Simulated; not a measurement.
# Simulated XPS, UPS and emission spectra of Mn3Sn, part 3 of 4

What would valence photoemission of Mn3Sn look like, and what sets its shape?

From the literature, measured:
- Band energy, distance of closest Weyl points from the Fermi level (magnitude), half the optical step energy: 101 meV (infrared reflectivity, optical conductivity; flux-grown single crystal from Bi flux; 10 K; Half the optical step energy, assuming Weyl-cone Pauli blocking; depends on sample's Fermi level and doping; sign not determined). “Optical study of three-dimensional Weyl semimetal Mn3Sn”, 2023, arxiv:2306.12180.
- Band energy, Weyl-like band crossing above the Fermi level: 8 meV (ARPES; Mn3+xSn1-x with x = 0.03, earlier study; Literature ARPES on Mn-rich crystal (x = 0.03); energy relative to Fermi level depends on doping; bands renormalized by factor 5 versus first-principles calculation). Quoted in “Room-temperature terahertz anomalous Hall effect in Weyl antiferromagnet Mn3Sn thin films”, 2020, pmc:7021706.

DFT, PBE, plane-wave PAW, default files, scalar-relativistic (the session's first sound run).

So far. Step 2 (The base run): At the Fermi level the DOS is 4.72 states/eV a cell, and on the broadened curves Mn 3d holds 81 % of the total there. Step 3 (With spin–orbit coupling): Of the bands kept, 7 cross the Fermi level on this path (spinor bands, one electron each).

In doubt: warnings of the run leave room for a lower electronic state, so energies may not be the lowest and differences between runs may mislead.

### Step 4. Antiparallel moments

This step: DFT, PBE, plane-wave PAW, default files, scalar-relativistic.

The spectrum can hang on the magnetic order, so an antiparallel start is tried.

File input.yaml:

```yaml
crystal:
  lattice:
    - [5.67, 0.0, 0.0]
    - [-2.835, 4.9103640395, 0.0]
    - [0.0, 0.0, 4.53]
  atoms:
    - { symbol: Sn, position: [0.6666666667, 0.3333333333, 0.75] }
    - { symbol: Sn, position: [0.3333333333, 0.6666666667, 0.25] }
    - { symbol: Mn, position: [0.6659999999, 0.833, 0.75], spin: 4.0 }
    - { symbol: Mn, position: [0.833, 0.1670000001, 0.25], spin: -4.0 }
    - { symbol: Mn, position: [0.1670000001, 0.3340000001, 0.75], spin: 4.0 }
    - { symbol: Mn, position: [0.3340000001, 0.1670000001, 0.25], spin: -4.0 }
    - { symbol: Mn, position: [0.1670000001, 0.833, 0.75], spin: 4.0 }
    - { symbol: Mn, position: [0.833, 0.6659999999, 0.25], spin: -4.0 }
magnetization:
  spin_polarized: true
kpoints:
  mp_grid: { grid: [6, 6, 8] }
  band_path:
    path:
      - [[0.0, 0.0, 0.0], [0.5, 0.0, 0.0], [0.333333, 0.333333, 0.0], [0.0, 0.0, 0.0], [0.0, 0.0, 0.5], [0.5, 0.0, 0.5], [0.333333, 0.333333, 0.5], [0.0, 0.0, 0.5]]
      - [[0.5, 0.0, 0.5], [0.5, 0.0, 0.0]]
      - [[0.333333, 0.333333, 0.5], [0.333333, 0.333333, 0.0]]
    npoints: 10
scf:
  occupations: { method: fermi_dirac, width: 0.05 }
  n_extra_bands: 20
hamiltonian:
  xc: pbe
  pseudopotentials: { kind: paw }
output:
  forces: true
  stress: true
  dos:
    projected: true
    de: 0.05
    e_range: [-36, 12]
    nscf_kmesh: { grid: [12, 12, 12] }
  fatbands: true
```

Started as:

```console
$ dft run input.yaml --threads 4 --pin off --max-ram 8192MiB --backend cpu --events-out ev --progress --plain --runs-dir out
```

Numbers of over 12 decimals in the logs are rounded to 6 here.

The log of the run:

```text
[...]
Crystal: 8 atoms, lattice volume = 126.123 Å³
Basis set: ecut = 420 eV, 2451 PW (Γ), exchange–correlation on 80×80×64 points (8 copies of the dense FFT grid, shifted against one another)
Bands: 79, of which v1, the nominal top of the filled ones, is band 59 counted from 1 (58 counted from 0)
Symmetry: 12 space group operations
[...]
k-points: 35 of 288 (time reversal used)
[...]
Starting moments: Σ|m| = 24 μB on 6 of 8 sites
Starting magnetic order: antiferromagnet; an inversion exchanges its spin sublattices: spin-degenerate at every k-point
[...]
SCF iter  14: F=-35439.755469 eV  HF=-35439.755469 eV  |F-HF|=1.71e-8  |Δ(HF+E_count)|=   1.41e-9  Δρ=1.77e-6 (↑1.77e-6 ↓1.67e-6)  dr2=1.81e-8  dr2_m=1.13e-10  M=-0.000 μB ∫|m|=18.643 μB  ethr=1.60e-12  ⟨swp⟩=8.3  Hψ=20103  notcnv=0
SCF 1 converged in 14 iterations: F = -35439.755469 eV  dr2 = 1.81e-8
[...]
SCF converged after 14 iterations
Magnetization: -0.0000 μB (59.0000 up, 59.0000 down)
Absolute magnetization: 18.6540 μB (∫|ρ↑−ρ↓|, with the PAW one-centre terms)
[...]
Per-site moments (μB) at R_I (Å): [(-0.00606555, 1.151946), (0.00606622, 1.151946), (2.971661, 1.151946), (-2.971663, 1.151946), (2.971661, 1.151946), (-2.971663, 1.151946), (2.971661, 1.151946), (-2.971663, 1.151946)]
Free energy (F): -35439.755469 eV
[...]
Internal energy: -35439.668608 eV  (E = F + TS)
E sigma→0 (E₀):  -35439.712039 eV
Entropy (-TS):   -0.086861 eV (-10.858 meV/atom)
Fermi energy:    15.177082 eV
[...]
--- Forces (eV/Å), atoms counted from 1 ---
  atom   1  Sn    -0.00000000     0.00000000     0.00000000
  atom   2  Sn     0.00000000    -0.00000000    -0.00000000
  atom   3  Mn     0.32992049     0.19047968     0.00000000
  atom   4  Mn     0.32991920    -0.19047894    -0.00000000
  atom   5  Mn    -0.00000000    -0.38095936     0.00000000
  atom   6  Mn    -0.32991920    -0.19047894     0.00000000
  atom   7  Mn    -0.32992049     0.19047968     0.00000000
  atom   8  Mn     0.00000000     0.38095788    -0.00000000
  max |Σ_I F_I| component: 2.22e-16 eV/Å
--- Stress (GPa, compression-positive) ---
       -6.933624      -0.000000       0.000000
       -0.000000      -6.933624       0.000000
        0.000000       0.000000      -4.516003
  P = ⅓ Tr σ = -6.1278 GPa (-61.278 kbar)
--- Band table (eV; the first three rows and the last of 70) ---
  k-point 0 ↑: bands = [... 55 lower, 14.7349, 14.8295, 14.9339, 14.9339, 15.1415, 15.1415, 15.7419, 15.7419, ... 16 higher]
  k-point 1 ↑: bands = [... 55 lower, 14.8079, 14.8289, 14.8483, 14.8483, 14.9725, 14.9725, 15.8036, 15.8036, ... 16 higher]
  k-point 2 ↑: bands = [... 55 lower, 14.4724, 14.4724, 14.7705, 14.7705, 14.8270, 14.8442, 15.8889, 15.8889, ... 16 higher]
  k-point 34 ↓: bands = [... 55 lower, 13.9338, 14.9554, 15.1763, 15.2289, 15.5654, 15.8015, 15.9058, 15.9571, ... 16 higher]
```

The job ended after 2.4 min (4 threads of Arm Neoverse V2, shared host; peak memory 1.5 GiB).

Numbers from this step:

```yaml
free_energy: -35439.7555 eV
energy_at_zero_smearing: -35439.7120 eV
smearing_term_ts: 0.08686 eV
fermi_energy: 15.18 eV
absolute_magnetization: 18.65 μB
site_moments: -0.006066, 0.006066, 2.972, -2.972, 2.972, -2.972, 2.972, -2.972 μB
pressure: -6.128 GPa
share_of_occupied_states_in_no_projected_shell: 0.0141 of the occupied states in the window
dos_at_the_fermi_level: 9.904 states/eV/cell
```

Electronic bands along the path, in eV, zero at the Fermi level; # counts the bands kept:

```csv
point,up #24,up #25,up #26,up #27,down #24,down #25,down #26,down #27
Γ,-0.25,-0.25,-0.04,-0.04,-0.25,-0.25,-0.04,-0.04
M,-0.16,0.21,0.24,0.34,-0.16,0.21,0.24,0.34
K,-0.21,-0.02,0.08,0.43,-0.21,-0.02,0.08,0.43
Γ,-0.25,-0.25,-0.04,-0.04,-0.25,-0.25,-0.04,-0.04
A,-0.59,-0.59,-0.50,-0.36,-0.59,-0.59,-0.50,-0.36
L,-0.12,0.00,0.23,0.55,-0.12,0.00,0.23,0.55
H,-0.01,0.05,0.38,0.62,-0.01,0.05,0.38,0.62
A,-0.59,-0.59,-0.50,-0.36,-0.59,-0.59,-0.50,-0.36
jump to L,-0.12,0.00,0.23,0.55,-0.12,0.00,0.23,0.55
M,-0.16,0.21,0.24,0.34,-0.16,0.21,0.24,0.34
jump to H,-0.01,0.05,0.38,0.62,-0.01,0.05,0.38,0.62
K,-0.21,-0.02,0.08,0.43,-0.21,-0.02,0.08,0.43
```

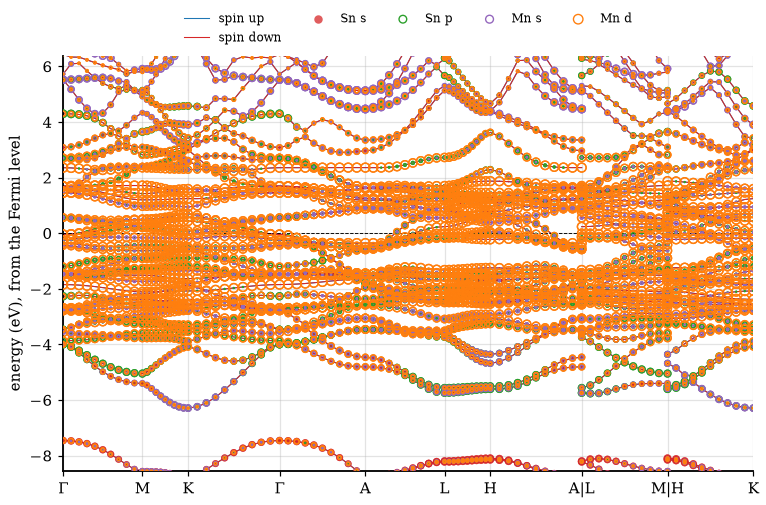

Electronic bands along the path; the two colours are the two spins; dots are coloured as in the legend, and their area grows with the weight.

Maxima picked by a test of local sharpness, so broad peaks and shoulders can be missing; peaks within 0.45 eV of a curve's cut are left out. Valence peaks, by row:

```csv
photon energy (eV),binding energy (eV),height (% of the maximum within 13 eV),main shell,its share (%)
21.2,4.65,24.41,Sn 5p,65.37
21.2,2.45,89.76,Mn 3d,85.28
21.2,1.45,100,Mn 3d,87.83
21.2,0.2,70.69,Mn 3d,85.68
100,21.15,32.47,Sn 4d,99.55
100,2.45,86.88,Mn 3d,99.52
100,1.5,100,Mn 3d,99.59
100,0.15,68.77,Mn 3d,99.6
1487,21.15,970.8,Sn 4d,99.97
1487,8.2,34.97,Sn 5s,75.7
1487,4.7,33.14,Sn 5p,45.33
1487,3.1,65.86,Mn 3d,60.94
1487,2.45,89.67,Mn 3d,76.71
1487,1.45,100,Mn 3d,78.93
1487,0.2,69.16,Mn 3d,78.7
9252,21.15,238.8,Sn 4d,99.81
9252,8.2,100,Sn 5s,90.88
9252,4.75,47.15,Sn 5p,47.85
9252,3.6,48.39,Sn 5p,56.67
9252,1.4,41.13,Sn 5p,39.65
9252,0.55,23.29,Sn 5p,45.63
9252,0.2,25.91,Sn 5p,50.54
```

Spectra as before, but with a recipe of its own (widths, and in some runs the light), which changes peak heights and what is resolved: Gaussian 0.1 eV, Lorentzian 0.2 eV plus 0.05 times the binding energy, linear light, analyser at 0°, Fermi edge at 20 K; some photon energies differ too.

The two runs compared:

```csv
quantity,this run,base run,difference
DOS at the Fermi level (states/eV/cell),9.9036,4.7196,5.18
```

### Step 5. With RPBE

This step: DFT, RPBE, plane-wave PAW, default files, scalar-relativistic.

The run is repeated with RPBE on the same cell, to see how much the levels hang on the functional.

input.yaml, the sections that differ from step 4:

```yaml
crystal:
  lattice:
    - [5.67, 0.0, 0.0]
    - [-2.835, 4.9103640395, 0.0]
    - [0.0, 0.0, 4.53]
  atoms:
    - { symbol: Sn, position: [0.6666666667, 0.3333333333, 0.75] }
    - { symbol: Sn, position: [0.3333333333, 0.6666666667, 0.25] }
    - { symbol: Mn, position: [0.6659999999, 0.833, 0.75], spin: 4.0 }
    - { symbol: Mn, position: [0.833, 0.1670000001, 0.25], spin: 4.0 }
    - { symbol: Mn, position: [0.1670000001, 0.3340000001, 0.75], spin: 4.0 }
    - { symbol: Mn, position: [0.3340000001, 0.1670000001, 0.25], spin: 4.0 }
    - { symbol: Mn, position: [0.1670000001, 0.833, 0.75], spin: 4.0 }
    - { symbol: Mn, position: [0.833, 0.6659999999, 0.25], spin: 4.0 }
hamiltonian:
  xc: rpbe
  pseudopotentials: { kind: paw }
# magnetization, kpoints, scf, output: as in step 4
```

The log of the run:

```text
[...]
Crystal: 8 atoms, lattice volume = 126.123 Å³
Basis set: ecut = 420 eV, 2451 PW (Γ), exchange–correlation on 80×80×64 points (8 copies of the dense FFT grid, shifted against one another)
Bands: 79, of which v1, the nominal top of the filled ones, is band 59 counted from 1 (58 counted from 0)
Symmetry: 24 space group operations
[...]
k-points: 35 of 288
[...]
Starting moments: Σ|m| = 24 μB on 6 of 8 sites
[...]
SCF iter  12: F=-35485.249991 eV  HF=-35485.249991 eV  |F-HF|=1.62e-8  |Δ(HF+E_count)|=   9.27e-9  Δρ=2.38e-6 (↑2.38e-6 ↓1.63e-6)  dr2=1.99e-8  dr2_m=1.95e-10  M=19.126 μB ∫|m|=20.189 μB  ethr=5.76e-11  ⟨swp⟩=7.3  Hψ=21270  notcnv=0
SCF 1 converged in 12 iterations: F = -35485.249991 eV  dr2 = 1.99e-8
[...]
SCF converged after 12 iterations
Magnetization: 19.1262 μB (68.5631 up, 49.4369 down)
Absolute magnetization: 20.1984 μB (∫|ρ↑−ρ↓|, with the PAW one-centre terms)
[...]
Per-site moments (μB) at R_I (Å): [(-0.135596, 1.151946), (-0.135596, 1.151946), (3.200303, 1.151946), (3.200303, 1.151946), (3.200303, 1.151946), (3.200303, 1.151946), (3.200303, 1.151946), (3.200303, 1.151946)]
Free energy (F): -35485.249991 eV
[...]
Internal energy: -35485.210108 eV  (E = F + TS)
E sigma→0 (E₀):  -35485.230050 eV
Entropy (-TS):   -0.039882 eV (-4.985 meV/atom)
Fermi energy:    15.305400 eV
[...]
--- Forces (eV/Å), atoms counted from 1 ---
  atom   1  Sn    -0.00000000     0.00000000    -0.00000000
  atom   2  Sn    -0.00000000    -0.00000000     0.00000000
  atom   3  Mn     0.35754500     0.20642870     0.00000000
  atom   4  Mn     0.35754500    -0.20642870     0.00000000
  atom   5  Mn    -0.00000000    -0.41285740    -0.00000000
  atom   6  Mn    -0.35754500    -0.20642870    -0.00000000
  atom   7  Mn    -0.35754500     0.20642870    -0.00000000
  atom   8  Mn    -0.00000000     0.41285740     0.00000000
  max |Σ_I F_I| component: 1.12e-16 eV/Å
--- Stress (GPa, compression-positive) ---
        0.087331       0.000000       0.000000
        0.000000       0.087331       0.000000
        0.000000       0.000000       2.628027
  P = ⅓ Tr σ = 0.9342 GPa (9.342 kbar)
--- Band table (eV; the first three rows and the last of 70) ---
  k-point 0 ↑: bands = [... 55 lower, 13.7691, 13.7691, 13.8877, 13.8877, 14.1014, 14.1014, 14.1172, 14.1172, ... 16 higher]
  k-point 1 ↑: bands = [... 55 lower, 13.7648, 13.7648, 13.8261, 13.8261, 14.0985, 14.0985, 14.1205, 14.1205, ... 16 higher]
  k-point 2 ↑: bands = [... 55 lower, 13.7261, 13.7261, 13.7292, 13.7292, 14.0905, 14.0905, 14.0949, 14.0949, ... 16 higher]
  k-point 34 ↓: bands = [... 55 lower, 15.9760, 16.6487, 16.6487, 16.6633, 16.6633, 17.1223, 17.1223, 17.3133, ... 16 higher]
```

Wall time 69 s (4 threads); peak memory 1.4 GiB.

This step gave:

```yaml
free_energy: -35485.2500 eV
energy_at_zero_smearing: -35485.2300 eV
smearing_term_ts: 0.03988 eV
fermi_energy: 15.31 eV
magnetization: 19.13 μB
absolute_magnetization: 20.20 μB
site_moments: -0.1356, -0.1356, 3.200, 3.200, 3.200, 3.200, 3.200, 3.200 μB
symmetry_operations: 24
pressure: 0.9342 GPa
share_of_occupied_states_in_no_projected_shell: 0.0156 of the occupied states in the window
dos_at_the_fermi_level: 4.256 states/eV/cell
```

Electronic bands along the path, in eV, zero at the Fermi level; # counts the bands kept:

```csv
point,up #34,up #35,up #37,up #38,down #15,down #16,down #17,down #18
Γ,-0.38,0.11,0.90,0.90,-0.68,-0.63,0.50,0.50
M,0.13,1.33,1.78,1.94,-0.44,0.35,0.46,0.46
K,1.12,1.12,1.98,1.98,-0.22,0.18,0.48,0.48
Γ,-0.38,0.11,0.90,0.90,-0.68,-0.63,0.50,0.50
A,-0.45,-0.35,-0.35,-0.35,-0.20,-0.20,0.06,0.06
L,-0.65,-0.09,0.41,0.41,-0.12,-0.12,0.06,0.06
H,-0.66,-0.64,2.02,2.02,-0.17,-0.17,0.47,0.47
A,-0.45,-0.35,-0.35,-0.35,-0.20,-0.20,0.06,0.06
jump to L,-0.65,-0.09,0.41,0.41,-0.12,-0.12,0.06,0.06
M,0.13,1.33,1.78,1.94,-0.44,0.35,0.46,0.46
jump to H,-0.66,-0.64,2.02,2.02,-0.17,-0.17,0.47,0.47
K,1.12,1.12,1.98,1.98,-0.22,0.18,0.48,0.48
```

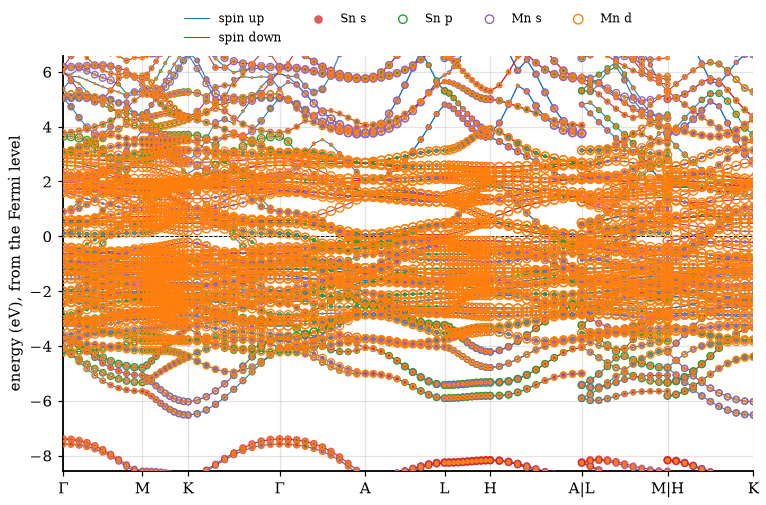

Electronic bands along the path; the two colours are the two spins; dots are coloured as in the legend, and their area grows with the weight.

Side by side:

```csv
quantity,this run,base run,difference
DOS at the Fermi level (states/eV/cell),4.2561,4.7196,-0.463
```

Of the bands kept, 7 cross the Fermi level on this path, both spins counted.

### Step 6. With LDA

This step: DFT, LDA, plane-wave PAW, default files, scalar-relativistic.

The run is repeated with LDA on the same cell, to see how much the levels hang on the functional.

input.yaml: that of step 5 with these lines changed.

```diff
@@ -28,3 +28,3 @@
 hamiltonian:
-  xc: rpbe
+  xc: lda
   pseudopotentials: { kind: paw }
```

The log of the run:

```text
[...]
Crystal: 8 atoms, lattice volume = 126.123 Å³
Basis set: ecut = 420 eV, 2451 PW (Γ)
Bands: 79, of which v1, the nominal top of the filled ones, is band 59 counted from 1 (58 counted from 0)
Symmetry: 24 space group operations
[...]
k-points: 35 of 288
[...]
Starting moments: Σ|m| = 24 μB on 6 of 8 sites
[...]
SCF iter  13: F=-34802.802656 eV  HF=-34802.802656 eV  |F-HF|=8.80e-10  |Δ(HF+E_count)|=  3.64e-10  Δρ=5.30e-7 (↑5.30e-7 ↓3.65e-7)  dr2=1.04e-9  dr2_m=9.27e-12  M=18.439 μB ∫|m|=19.120 μB  ethr=7.97e-12  ⟨swp⟩=7.4  Hψ=18236  notcnv=0
SCF 1 converged in 13 iterations: F = -34802.802656 eV  dr2 = 1.04e-9
[...]
SCF converged after 13 iterations
Magnetization: 18.4392 μB (68.2196 up, 49.7804 down)
Absolute magnetization: 19.1277 μB (∫|ρ↑−ρ↓|, with the PAW one-centre terms)
[...]
Per-site moments (μB) at R_I (Å): [(-0.106209, 1.151946), (-0.106209, 1.151946), (3.041020, 1.151946), (3.041020, 1.151946), (3.041020, 1.151946), (3.041020, 1.151946), (3.041020, 1.151946), (3.041020, 1.151946)]
Free energy (F): -34802.802656 eV
[...]
Internal energy: -34802.748321 eV  (E = F + TS)
E sigma→0 (E₀):  -34802.775488 eV
Entropy (-TS):   -0.054335 eV (-6.792 meV/atom)
Fermi energy:    14.733599 eV
[...]
--- Forces (eV/Å), atoms counted from 1 ---
  atom   1  Sn     0.00000000     0.00000000    -0.00000000
  atom   2  Sn    -0.00000000    -0.00000000     0.00000000
  atom   3  Mn     0.38903228     0.22460789     0.00000000
  atom   4  Mn     0.38903228    -0.22460789     0.00000000
  atom   5  Mn     0.00000000    -0.44921578    -0.00000000
  atom   6  Mn    -0.38903228    -0.22460789    -0.00000000
  atom   7  Mn    -0.38903228     0.22460789     0.00000000
  atom   8  Mn    -0.00000000     0.44921578     0.00000000
  max |Σ_I F_I| component: 5.55e-17 eV/Å
--- Stress (GPa, compression-positive) ---
      -15.155609       0.000000       0.000000
        0.000000     -15.155609       0.000000
        0.000000       0.000000     -13.655209
  P = ⅓ Tr σ = -14.6555 GPa (-146.555 kbar)
--- Band table (eV; the first three rows and the last of 70) ---
  k-point 0 ↑: bands = [... 55 lower, 13.4291, 13.4291, 13.5415, 13.5415, 13.7730, 13.7730, 13.7893, 13.7893, ... 16 higher]
  k-point 1 ↑: bands = [... 55 lower, 13.4258, 13.4258, 13.4825, 13.4825, 13.7671, 13.7671, 13.7855, 13.7855, ... 16 higher]
  k-point 2 ↑: bands = [... 55 lower, 13.3823, 13.3823, 13.3903, 13.3903, 13.6871, 13.7479, 13.7479, 13.7542, ... 16 higher]
  k-point 34 ↓: bands = [... 55 lower, 15.3026, 15.8820, 15.8820, 15.9270, 15.9270, 16.3187, 16.3187, 16.4999, ... 16 higher]
```

Elapsed: 70 s, on 4 threads; peak memory 1.3 GiB; 4.6 min of CPU time.

Numbers from this step:

```yaml
free_energy: -34802.8027 eV
energy_at_zero_smearing: -34802.7755 eV
smearing_term_ts: 0.05433 eV
fermi_energy: 14.73 eV
magnetization: 18.44 μB
absolute_magnetization: 19.13 μB
site_moments: -0.1062, -0.1062, 3.041, 3.041, 3.041, 3.041, 3.041, 3.041 μB
pressure: -14.66 GPa
share_of_occupied_states_in_no_projected_shell: 0.0144 of the occupied states in the window
dos_at_the_fermi_level: 6.127 states/eV/cell
```

The electronic bands at the labelled points (eV, zero at the Fermi level; # counts the bands kept):

```csv
point,up #35,up #36,up #37,up #38,down #17,down #18,down #19,down #20
Γ,0.29,0.29,1.02,1.02,0.36,0.40,0.40,0.43
M,1.48,1.67,1.82,1.92,0.28,0.30,0.35,0.57
K,1.17,1.64,2.12,2.12,0.29,0.29,0.52,0.52
Γ,0.29,0.29,1.02,1.02,0.36,0.40,0.40,0.43
A,-0.15,-0.15,-0.15,-0.15,-0.05,-0.05,-0.05,-0.05
L,0.08,0.08,0.58,0.58,0.03,0.03,0.39,0.39
H,-0.42,-0.42,2.13,2.13,0.37,0.37,0.51,0.51
A,-0.15,-0.15,-0.15,-0.15,-0.05,-0.05,-0.05,-0.05
jump to L,0.08,0.08,0.58,0.58,0.03,0.03,0.39,0.39
M,1.48,1.67,1.82,1.92,0.28,0.30,0.35,0.57
jump to H,-0.42,-0.42,2.13,2.13,0.37,0.37,0.51,0.51
K,1.17,1.64,2.12,2.12,0.29,0.29,0.52,0.52
```

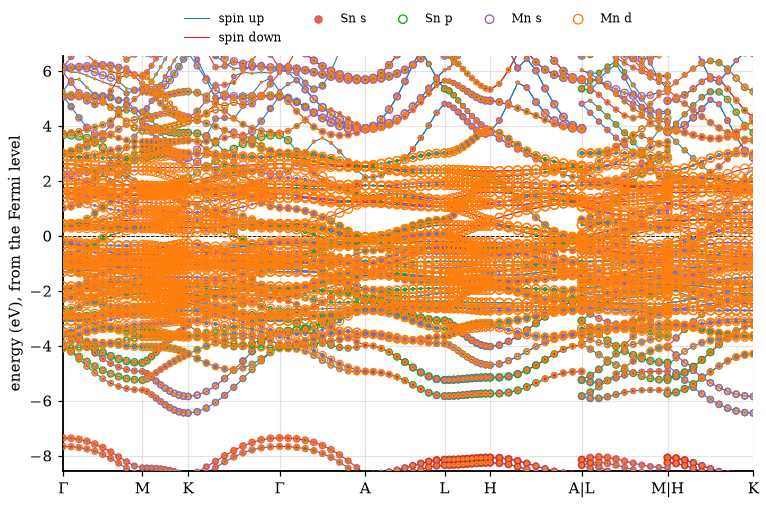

Electronic bands along the path; the two colours are the two spins; dots are coloured as in the legend, and their area grows with the weight.

The two runs compared:

```csv
quantity,this run,base run,difference
DOS at the Fermi level (states/eV/cell),6.1266,4.7196,1.41
```

Of the bands kept, 10 cross the Fermi level on this path, both spins counted.

(Continued in part 4 of 4.)

[Logs are printed without paths, hosts, clocks, repeated set-up lines and the standing remarks that a program may print on its own settings, such as how far it seeks lower states.]

[Hosts, paths, dates, database ids (printed as entryN), source tags and the programs' standing remarks are cut or masked in the printed files.]

[Maps of the electrostatic potential energy from the program leave out the sawtooth potential of an applied field or a dipole correction, so their vacuum need not be flat; work functions include it.]

[Peak lists hold at most the 14 tallest peaks of each spectrum; further lines can be left out.]
